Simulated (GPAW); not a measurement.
# Cost against accuracy in the optics of BaF2 (Frankdicksonite), part 2 of 2

Settings are changed, step by step, from a base run on BaF2 (Frankdicksonite).

GPAW 26.7.0; DFT, LDA, plane-wave PAW (GPAW data sets), scalar-relativistic, RPA, optical limit.

So far. Step 8 (Scissors of 1.6 eV): ε∞ goes from 2.32 to 2.18 and the main peak goes from 9.68 to 11.3 eV, at about the same cost with the bands' step included (this step alone took 13 s, against 13 s).

**9. Scissors of 2 eV**

The input, df.py:

```python
from gpaw.response.df import DielectricFunction

df = DielectricFunction('full.gpw', frequencies={'type': 'nonlinear', 'domega0': 0.03, 'omega2': 8},
                        ecut=50,
                        eta=0.15,
                        nbands=56,
                        eshift=2.0,
                        txt='df.txt')
for direction in ['x']:
    df.get_dielectric_function(xc='RPA', direction=direction, filename=f'df_{direction}.csv')
```

The run is started by

```
OMP_NUM_THREADS=1 python df.py
```

What it wrote:

```text
Using integrator: PointIntegrator
NonLinearFrequencyDescriptor(from 0.000 to 72.254 eV, 509 points)
Nonperiodic BCs:  [False False False]
Using integrator: PointIntegrator
NonLinearFrequencyDescriptor(from 0.000 to 72.254 eV, 509 points)
Nonperiodic BCs:  [False False False]

Calculating chi0 body with:
    Ground state adapter containing:
    Number of spins: 1
    Number of kpoints: 512
    Number of irreducible kpoints: 29
    Number of completely occupied states: 12
    Number of partially occupied states: 12

    Linear response parametrization:
    q_c: [0.0, 0.0, 0.0]
[...]
Calculating chi0 optical extensions with:
    Ground state adapter containing:
    Number of spins: 1
    Number of kpoints: 512
    Number of irreducible kpoints: 29
    Number of completely occupied states: 12
    Number of partially occupied states: 12

    Linear response parametrization:
    Number of frequency points: 509
    Planewave cutoff: 50.0
    Number of bands: 56
    Number of planewaves: 59
    Broadening (eta): 0.15
Integrating chi0 head and wings.

Symmetries of q_c:
    Direct symmetries (Uq -> q): 48
    Indirect symmetries (TUq -> q): 0
In total 48 allowed symmetries.

29 groups of equivalent kpoints. 94.3359375% reduction.

Integral kind: spectral function wings
```

Run time: 13 s. Hardware: 1 thread of Arm Neoverse V1, shared host; peak memory 0.31 GiB.

This step gave:

```
electronic dielectric constant ε∞, mean over x, y and z (by symmetry where fewer were run) : 2.148
main peak of Im epsilon, first axis                                                        : 11.68 eV
```

The Im ε has structure finer than the step of the table below, so its rows give means over 0.5 eV, whole bins alone (the curve runs from 0 to 14.0 eV). Peaks (eV: height): base run 9.68: 3.94, 11.87: 2.34; scissors of 2 eV 11.71: 3.92.

The runs together. The Im ε by photon energy; means over each step:

| photon energy (eV) | base run | scissors of 2 eV |
| --- | --- | --- |
| 0.5 | 0.00139 | 8.2e-4 |
| 1.0 | 0.00282 | 0.00165 |
| 1.5 | 0.00434 | 0.00252 |
| 2.0 | 0.00601 | 0.00345 |
| 2.5 | 0.00791 | 0.00444 |
| 3.0 | 0.0101 | 0.00555 |
| 3.5 | 0.0128 | 0.00679 |
| 4.0 | 0.0162 | 0.00822 |
| 4.5 | 0.0208 | 0.00991 |
| 5.0 | 0.0274 | 0.0120 |
| 5.5 | 0.0379 | 0.0145 |
| 6.0 | 0.0610 | 0.0178 |
| 6.5 | 0.160 | 0.0222 |
| 7.0 | 0.411 | 0.0287 |
| 7.5 | 0.717 | 0.0392 |
| 8.0 | 0.968 | 0.0623 |
| 8.5 | 1.17 | 0.162 |
| 9.0 | 1.82 | 0.413 |
| 9.5 | 3.40 | 0.717 |
| 10.0 | 3.14 | 0.970 |
| 10.5 | 2.87 | 1.18 |
| 11.0 | 1.87 | 1.83 |
| 11.5 | 1.65 | 3.40 |
| 12.0 | 2.09 | 3.15 |
| 12.5 | 1.34 | 2.88 |
| 13.0 | 0.719 | 1.88 |
| 13.5 | 0.564 | 1.66 |

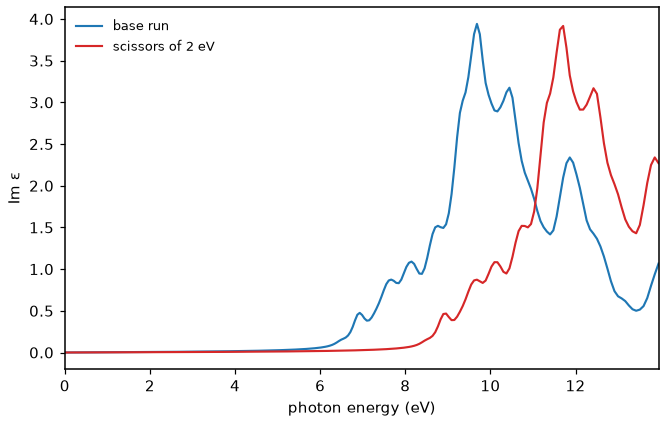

Im ε, plotted against photon energy.

ε∞ goes from 2.32 to 2.15 and the main peak goes from 9.68 to 11.7 eV, at about the same cost with the bands' step included (this step alone took 13 s, against 13 s).

**10. Cost and result**

Times include the step that made the bands; memory is that of the last step alone.

Times are for 1 thread of Arm Neoverse V1, shared host. Results by setting:

```
no.                       run  electronic dielectric constant ε∞, mean over x, y and z (by symmetry where fewer were run)  main peak of Im epsilon, first axis (eV)     time  memory (GiB)
  1  dielectric function, RPA                                                                                       2.316                                     9.684  1.8 min          0.31
  2        scissors of 0.4 eV                                                                                       2.278                                     10.08  1.8 min          0.31
  3        scissors of 0.8 eV                                                                                       2.243                                     10.49  1.8 min          0.31
  4        scissors of 1.2 eV                                                                                       2.209                                     10.88  1.8 min          0.31
  5        scissors of 1.6 eV                                                                                       2.178                                     11.29  1.8 min          0.31
  6          scissors of 2 eV                                                                                       2.148                                     11.68  1.8 min          0.31
```

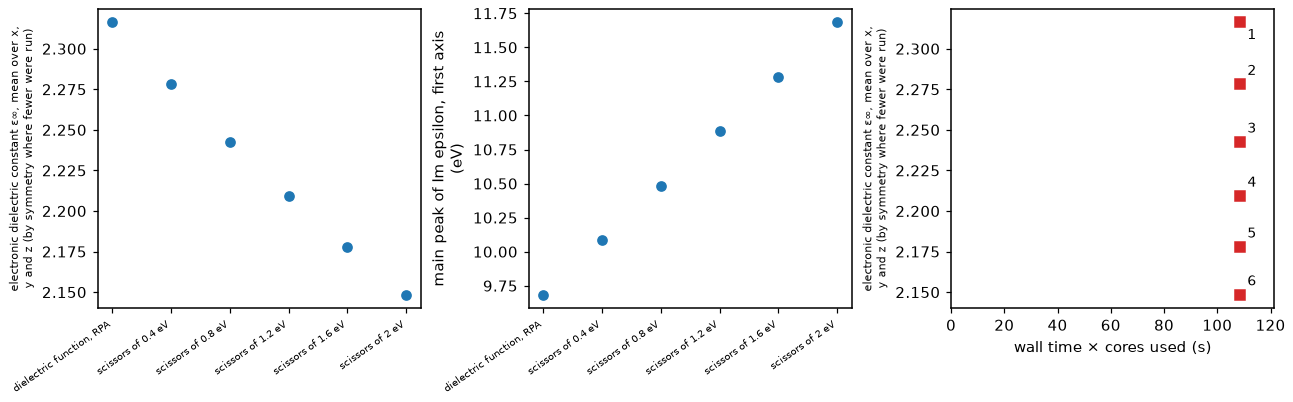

The series as plots; the last panel sets the first result against cost, with the runs numbered as in the table.

**11. Results**

```yaml
electronic_dielectric_constant_eps_infinity_mean_over_x_y_and_z_by_symmetry_where_fewer_were_run_rpa: 2.32
main_peak_of_im_epsilon_first_axis: 9.68 eV
```

ε∞ moves most in “scissors of 2 eV” (-7 %), “scissors of 1.6 eV” (-6 %) and “scissors of 1.2 eV” (-5 %). On the mesh the gap is 6.40 eV and the least direct gap 6.49 eV, so on this mesh the band edges lie at different points. Across the runs of step 10 the electronic dielectric constant ε∞, mean over x, y and z (by symmetry where fewer were run) runs from 2.15 (scissors of 2 eV) to 2.32 (dielectric function, RPA). Excitons and phonon-assisted transitions are missing; LDA gaps are as a rule too small, which pulls the onset down and ε∞ up. Spin-orbit coupling is left out although heavy atoms are present. The sum runs over mesh points, so small or evenly spaced maxima can still be ripples of the mesh. In this version of GPAW the matrix elements of the optical limit are incomplete, which can lower ε − 1 by up to a tenth where first-row anions or d states rule, and shift it by more in d metals.

[Machine, clock and banner lines and Python warnings are left out of the logs.]

[Logs are printed without paths, hosts, clocks, repeated set-up lines and the standing remarks that a program may print on its own settings, such as how far it seeks lower states.]

[Hosts, paths, dates, database ids (printed as entryN), source tags and the programs' standing remarks are cut or masked in the printed files.]
